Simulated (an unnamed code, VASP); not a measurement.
# CdTe in two plane-wave programs

One calculation is typed for both programs; each brings its own data sets and cutoff. How far apart do they land?

Main program and level: unnamed code; plane waves, with VASP 6.6.1 beside it; single point at LDA.

The database entry behind the starting cell differs from later determinations by our own check (an axis about 1.1 % short against later determinations), so it need not match the best structure at ambient conditions.

## (1) The structure

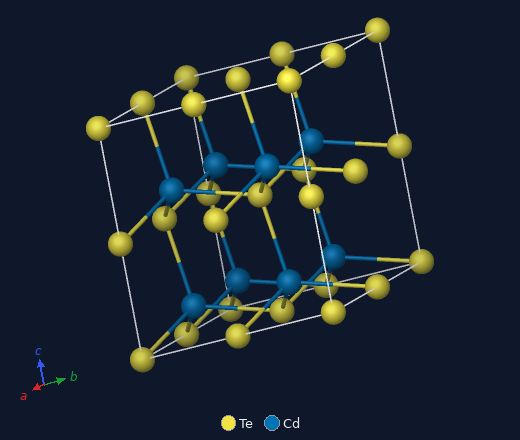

The cell as given, slightly off an axis (tellurium yellow, cadmium blue). Bonds to atoms that aren't drawn are left out. Some periodic images of atoms are drawn too.

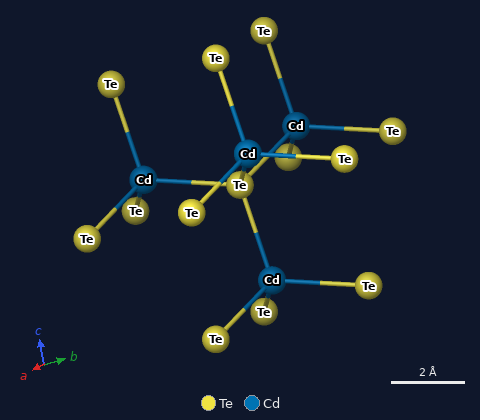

The atoms within 5 Å of the centre.

Structure file:

```cif
data_structure
_symmetry_space_group_name_H-M 'P 1'
_symmetry_Int_Tables_number 1
_cell_length_a 9.0651
_cell_length_b 9.0651
_cell_length_c 9.0651
_cell_angle_alpha 60.000
_cell_angle_beta 60.000
_cell_angle_gamma 60.000
_cell_volume 526.75
loop_
_atom_site_label
_atom_site_type_symbol
_atom_site_fract_x
_atom_site_fract_y
_atom_site_fract_z
_atom_site_occupancy
Te1 Te 0.37500 0.37500 0.37500 1
Te2 Te 0.37500 0.37500 0.87500 1
Te3 Te 0.37500 0.87500 0.37500 1
Te4 Te 0.37500 0.87500 0.87500 1
Te5 Te 0.87500 0.37500 0.37500 1
Te6 Te 0.87500 0.37500 0.87500 1
Te7 Te 0.87500 0.87500 0.37500 1
Te8 Te 0.87500 0.87500 0.87500 1
Cd9 Cd 0.00000 0.00000 0.00000 1
Cd10 Cd 0.00000 0.00000 0.50000 1
Cd11 Cd 0.00000 0.50000 0.00000 1
Cd12 Cd 0.00000 0.50000 0.50000 1
Cd13 Cd 0.50000 0.00000 0.00000 1
Cd14 Cd 0.50000 0.00000 0.50000 1
Cd15 Cd 0.50000 0.50000 0.00000 1
Cd16 Cd 0.50000 0.50000 0.50000 1
```

## (2) VASP: single point, LDA

With cell and atoms fixed, the geometry can't cause a difference; cores, projectors, grids and the points listed under the comparison can.

Lines of VASP's logs that name or quote its potential files are left out.

Contents of INCAR:

```
SYSTEM = CdTe
PREC = Accurate
ENCUT = 400
EDIFF = 1E-06
NELM = 100
ISMEAR = 0
SIGMA = 0.05
LREAL = .FALSE.
ALGO = Normal
GGA = CA
NBANDS = 89
LWAVE = .FALSE.
LCHARG = .FALSE.
NCORE = 8
ICORELEVEL = 1
```

Contents of POSCAR:

```
CdTe
1.0
    0.0000000000      6.4100000000      6.4100000000
    6.4100000000      0.0000000000      6.4100000000
    6.4100000000      6.4100000000      0.0000000000
Te Te Cd
1 7 8
Direct
    0.3750000000      0.3750000000      0.3750000000
    0.3750000000      0.3750000000      0.8750000000
    0.3750000000      0.8750000000      0.3750000000
    0.3750000000      0.8750000000      0.8750000000
    0.8750000000      0.3750000000      0.3750000000
    0.8750000000      0.3750000000      0.8750000000
    0.8750000000      0.8750000000      0.3750000000
    0.8750000000      0.8750000000      0.8750000000
    0.0000000000      0.0000000000      0.0000000000
    0.0000000000      0.0000000000      0.5000000000
    0.0000000000      0.5000000000      0.0000000000
    0.0000000000      0.5000000000      0.5000000000
    0.5000000000      0.0000000000      0.0000000000
    0.5000000000      0.0000000000      0.5000000000
    0.5000000000      0.5000000000      0.0000000000
    0.5000000000      0.5000000000      0.5000000000
```

Contents of KPOINTS:

```
Automatic mesh
0
Gamma
2 2 2
0 0 0
```

The projector-augmented-wave data sets are Te, Te and Cd (PBE family, release 64).

On the command line:

```
$ mpirun -np 8 vasp_std
```

Numbers of over 12 decimals in the logs are rounded to 6 here.

The log of the run:

```text
[banner, memory and clock lines left out]
running    8 mpi-ranks, on    1 nodes
 distrk:  each k-point on    8 cores,    1 groups
 distr:  one band on    8 cores,    1 groups

 POSCAR found type information on POSCAR TeTeCd
 POSCAR found :  3 types and      16 ions
|                                                                             |
|           W    W    AA    RRRRR   N    N  II  N    N   GGGG   !!!           |
|           W    W   A  A   R    R  NN   N  II  NN   N  G    G  !!!           |
|           W    W  A    A  R    R  N N  N  II  N N  N  G       !!!           |
|           W WW W  AAAAAA  RRRRR   N  N N  II  N  N N  G  GGG   !            |
|           WW  WW  A    A  R   R   N   NN  II  N   NN  G    G                |
|           W    W  A    A  R    R  N    N  II  N    N   GGGG   !!!           |
|                                                                             |
|     For optimal performance we recommend to set                             |
|       NCORE = 2 up to number-of-cores-per-socket                            |
|     NCORE specifies how many cores store one orbital (NPAR=cpu/NCORE).      |
|     This setting can greatly improve the performance of VASP for DFT.       |
|     The default, NCORE=1 might be grossly inefficient on modern             |
|     multi-core architectures or massively parallel machines. Do your        |
|     Unfortunately you need to use the default for GW and RPA                |
|     calculations (for HF NCORE is supported but not extensively tested      |
|     yet).                                                                   |
|                                                                             |

|                                                                             |
|               ----> ADVICE to this user running VASP <----                  |
|                                                                             |
|     You enforced a specific xc type in the INCAR file but a different       |
|     [... a line on the potential file left out ...]
|     I HOPE YOU KNOW WHAT YOU ARE DOING!                                     |
|                                                                             |

 LDA part: xc-table for (Slater(with rela. corr.)+CA(PZ))
 , standard interpolation
 POSCAR, INCAR and KPOINTS ok, starting setup
 FFT: planning ... GRIDC
 FFT: planning ... GRID_SOFT
 FFT: planning ... GRID
 WAVECAR not read
 entering main loop
       N       E                     dE             d eps       ncg     rms          rms(c)
DAV:   1     0.832355370134E+03    0.83236E+03   -0.56144E+04   534   0.116E+03
DAV:   2    -0.202511329902E+00   -0.83256E+03   -0.80089E+03   603   0.309E+02
DAV:   3    -0.498097176251E+02   -0.49607E+02   -0.49189E+02   611   0.757E+01
DAV:   4    -0.506642957125E+02   -0.85458E+00   -0.85310E+00   603   0.854E+00
DAV:   5    -0.506769687391E+02   -0.12673E-01   -0.12671E-01   595   0.112E+00    0.156E+01
DAV:   6    -0.482619599759E+02    0.24150E+01   -0.63181E+00   594   0.145E+01    0.127E+01
DAV:   7    -0.481207614344E+02    0.14120E+00   -0.17558E+00   586   0.364E+00    0.581E+00
DAV:   8    -0.480974304282E+02    0.23331E-01   -0.12419E-01   578   0.202E+00    0.161E+00
DAV:   9    -0.480952969444E+02    0.21335E-02   -0.13434E-02   579   0.678E-01    0.547E-01
DAV:  10    -0.480946744796E+02    0.62246E-03   -0.15586E-03   562   0.207E-01    0.259E-01
DAV:  11    -0.480947016289E+02   -0.27149E-04   -0.19265E-03   586   0.180E-01    0.918E-02
DAV:  12    -0.480946401503E+02    0.61479E-04   -0.28728E-04   570   0.778E-02    0.897E-02
DAV:  13    -0.480946420822E+02   -0.19319E-05   -0.12685E-05   515   0.101E-02    0.103E-01
DAV:  14    -0.480946340488E+02    0.80334E-05   -0.48223E-05   570   0.235E-02    0.133E-02
DAV:  15    -0.480946347856E+02   -0.73686E-06   -0.64667E-06   442   0.749E-03
   1 F= -.48094635E+02 E0= -.48094635E+02  d E =-.463667E-12
```

From OUTCAR (step 2):

```text
ion  position               nearest neighbor table
   1  0.375  0.375  0.375-  12 2.78  14 2.78  15 2.78  16 2.78
   2  0.375  0.375  0.875-  11 2.78  13 2.78  15 2.78  16 2.78
   3  0.375  0.875  0.375-  10 2.78  13 2.78  14 2.78  16 2.78
   4  0.375  0.875  0.875-   9 2.78  13 2.78  14 2.78  15 2.78
   5  0.875  0.375  0.375-  10 2.78  11 2.78  12 2.78  16 2.78
   6  0.875  0.375  0.875-   9 2.78  11 2.78  12 2.78  15 2.78
   7  0.875  0.875  0.375-   9 2.78  10 2.78  12 2.78  14 2.78
   8  0.875  0.875  0.875-   9 2.78  10 2.78  11 2.78  13 2.78
   9  0.000  0.000  0.000-   4 2.78   6 2.78   7 2.78   8 2.78
  10  0.000  0.000  0.500-   3 2.78   5 2.78   7 2.78   8 2.78
  11  0.000  0.500  0.000-   2 2.78   5 2.78   6 2.78   8 2.78
  12  0.000  0.500  0.500-   1 2.78   5 2.78   6 2.78   7 2.78
  13  0.500  0.000  0.000-   2 2.78   3 2.78   4 2.78   8 2.78
  14  0.500  0.000  0.500-   1 2.78   3 2.78   4 2.78   7 2.78
  15  0.500  0.500  0.000-   1 2.78   2 2.78   4 2.78   6 2.78
  16  0.500  0.500  0.500-   1 2.78   2 2.78   3 2.78   5 2.78

  LATTYP: Found a face centered cubic cell.
 ALAT       =    12.8200000000

 Subroutine GETGRP returns: Found 24 space group operations
 (whereof  6 operations were pure point group operations)

The static configuration has the point symmetry C_3v.
 The point group associated with its full space group is T_d .

 Found      3 irreducible k-points:

   k-points           NKPTS =      3   k-points in BZ     NKDIM =      3   number of bands    NBANDS=     89

   dimension x,y,z NGX =    60 NGY =   60 NGZ =   60
   dimension x,y,z NGXF=   120 NGYF=  120 NGZF=  120

   ENCUT  =  400.0 eV  29.40 Ry    5.42 a.u.  14.78 14.78 14.78*2*pi/ulx,y,z

   NELECT =     144.0000    total number of electrons

 k-points in reciprocal lattice and weights: Automatic mesh
   0.00000000  0.00000000  0.00000000       0.125
   0.50000000  0.00000000  0.00000000       0.500
   0.50000000  0.50000000  0.00000000       0.375

 the core state eigenenergies are
   1-  1s -31612.5989  2s  -4840.1947  2p  -4343.5872  3s   -956.4336  3p   -795.0908
       3d   -551.3388  4s   -155.9767  4p   -106.0220  4d    -33.3667
   2-  1s -31612.5990  2s  -4840.1948  2p  -4343.5873  3s   -956.4337  3p   -795.0909
       3d   -551.3389  4s   -155.9768  4p   -106.0221  4d    -33.3668
   3-  1s -31612.5990  2s  -4840.1948  2p  -4343.5873  3s   -956.4337  3p   -795.0909
       3d   -551.3389  4s   -155.9768  4p   -106.0221  4d    -33.3668
   4-  1s -31612.5990  2s  -4840.1948  2p  -4343.5873  3s   -956.4337  3p   -795.0909
       3d   -551.3389  4s   -155.9768  4p   -106.0221  4d    -33.3668
   5-  1s -31612.5990  2s  -4840.1948  2p  -4343.5873  3s   -956.4337  3p   -795.0909
       3d   -551.3389  4s   -155.9768  4p   -106.0221  4d    -33.3668
   6-  1s -31612.5990  2s  -4840.1948  2p  -4343.5873  3s   -956.4337  3p   -795.0909
       3d   -551.3389  4s   -155.9768  4p   -106.0221  4d    -33.3668
   7-  1s -31612.5990  2s  -4840.1948  2p  -4343.5873  3s   -956.4337  3p   -795.0909
       3d   -551.3389  4s   -155.9768  4p   -106.0221  4d    -33.3668
   8-  1s -31612.5990  2s  -4840.1948  2p  -4343.5874  3s   -956.4337  3p   -795.0909
       3d   -551.3389  4s   -155.9768  4p   -106.0221  4d    -33.3668
   9-  1s -26514.0903  2s  -3931.2555  2p  -3526.5134  3s   -728.0047  3p   -595.2943
       3d   -387.7596  4s    -99.9585  4p    -60.9851
  10-  1s -26514.0903  2s  -3931.2555  2p  -3526.5134  3s   -728.0047  3p   -595.2943
       3d   -387.7596  4s    -99.9585  4p    -60.9851
  11-  1s -26514.0903  2s  -3931.2555  2p  -3526.5134  3s   -728.0047  3p   -595.2943
       3d   -387.7596  4s    -99.9585  4p    -60.9851
  12-  1s -26514.0903  2s  -3931.2555  2p  -3526.5134  3s   -728.0047  3p   -595.2943
       3d   -387.7596  4s    -99.9585  4p    -60.9851
  13-  1s -26514.0903  2s  -3931.2555  2p  -3526.5134  3s   -728.0047  3p   -595.2943
       3d   -387.7596  4s    -99.9585  4p    -60.9851
  14-  1s -26514.0903  2s  -3931.2555  2p  -3526.5134  3s   -728.0047  3p   -595.2943
       3d   -387.7596  4s    -99.9585  4p    -60.9851
  15-  1s -26514.0903  2s  -3931.2555  2p  -3526.5134  3s   -728.0047  3p   -595.2943
       3d   -387.7596  4s    -99.9585  4p    -60.9851
  16-  1s -26514.0903  2s  -3931.2555  2p  -3526.5134  3s   -728.0047  3p   -595.2943
       3d   -387.7596  4s    -99.9585  4p    -60.9851

 E-fermi :   2.6429

 k-point     1 :       0.0000    0.0000    0.0000
  band No.  band energies     occupation
    ...
     68       1.5538      2.00000
     69       1.5538      2.00000
     70       2.3987      2.00000
     71       2.3987      2.00000
     72       2.3987      2.00000
     73       3.0311      0.00000
     74       4.0607      0.00000
     75       4.0607      0.00000
     76       4.0607      0.00000
     77       4.0607      0.00000
    ...

 k-point     2 :       0.5000    0.0000    0.0000
  band No.  band energies     occupation
    ...
     68       0.8994      2.00000
     69       1.9282      2.00000
     70       1.9282      2.00000
     71       1.9282      2.00000
     72       1.9282      2.00000
     73       4.2589      0.00000
     74       4.2589      0.00000
     75       5.2113      0.00000
     76       5.2113      0.00000
     77       5.2113      0.00000
    ...

 k-point     3 :       0.5000    0.5000    0.0000
  band No.  band energies     occupation
    ...
     68       1.2104      2.00000
     69       1.5182      2.00000
     70       1.5182      2.00000
     71       1.5182      2.00000
     72       1.5182      2.00000
     73       5.2279      0.00000
     74       5.2279      0.00000
     75       5.4525      0.00000
     76       5.4525      0.00000
     77       5.4526      0.00000
    ...

  Total        1.1296489      1.1296489      1.1296489     -0.0000000      0.0000000      0.0000000
  in kB        3.4359749      3.4359749      3.4359749     -0.0000000      0.0000000      0.0000000
  external PRESSURE =       3.4359749 kB  Pullay stress =       0.0000000 kB

  energy-cutoff  :      400.00
  volume of cell :      526.75
      direct lattice vectors                 reciprocal lattice vectors
     0.000000000  6.410000000  6.410000000    -0.078003120  0.078003120  0.078003120
     6.410000000  0.000000000  6.410000000     0.078003120 -0.078003120  0.078003120
     6.410000000  6.410000000  0.000000000     0.078003120  0.078003120 -0.078003120

 POSITION                                       TOTAL-FORCE (eV/Angst)
 -----------------------------------------------------------------------------------
      4.80750      4.80750      4.80750        -0.000000     -0.000000     -0.000000
      8.01250      8.01250      4.80750        -0.000000     -0.000000      0.000002
      8.01250      4.80750      8.01250        -0.000000      0.000002     -0.000000
     11.21750      8.01250      8.01250        -0.000002     -0.000000     -0.000000
      4.80750      8.01250      8.01250         0.000002     -0.000000      0.000000
      8.01250     11.21750      8.01250         0.000000     -0.000002      0.000000
      8.01250      8.01250     11.21750        -0.000000     -0.000000     -0.000002
     11.21750     11.21750     11.21750        -0.000000     -0.000000     -0.000000
      0.00000      0.00000      0.00000        -0.000000     -0.000000     -0.000000
      3.20500      3.20500      0.00000         0.000000      0.000000     -0.000000
      3.20500      0.00000      3.20500         0.000000     -0.000000      0.000000
      6.41000      3.20500      3.20500        -0.000002      0.000002      0.000002
      0.00000      3.20500      3.20500        -0.000000      0.000000      0.000000
      3.20500      6.41000      3.20500         0.000002     -0.000002      0.000002
      3.20500      3.20500      6.41000         0.000002      0.000002     -0.000002
      6.41000      6.41000      6.41000        -0.000002     -0.000002     -0.000002
 -----------------------------------------------------------------------------------
    total drift:                               -0.000003     -0.000003     -0.000003

  FREE ENERGIE OF THE ION-ELECTRON SYSTEM (eV)
  ---------------------------------------------------
  free  energy   TOTEN  =       -48.0946347856 eV

  energy  without entropy=      -48.0946347856  energy(sigma->0) =      -48.09463479
```

The run ends at a pressure of 0.34 GPa.

(Continued in part 2 of 2.)

[Lines on the potential files, build, host, timing and source positions are cut from VASP's logs without a mark.]

[Logs are printed without paths, hosts, clocks, repeated set-up lines and the standing remarks that a program may print on its own settings, such as how far it seeks lower states.]

[Hosts, paths, dates, database ids (printed as entryN), source tags and the programs' standing remarks are cut or masked in the printed files.]
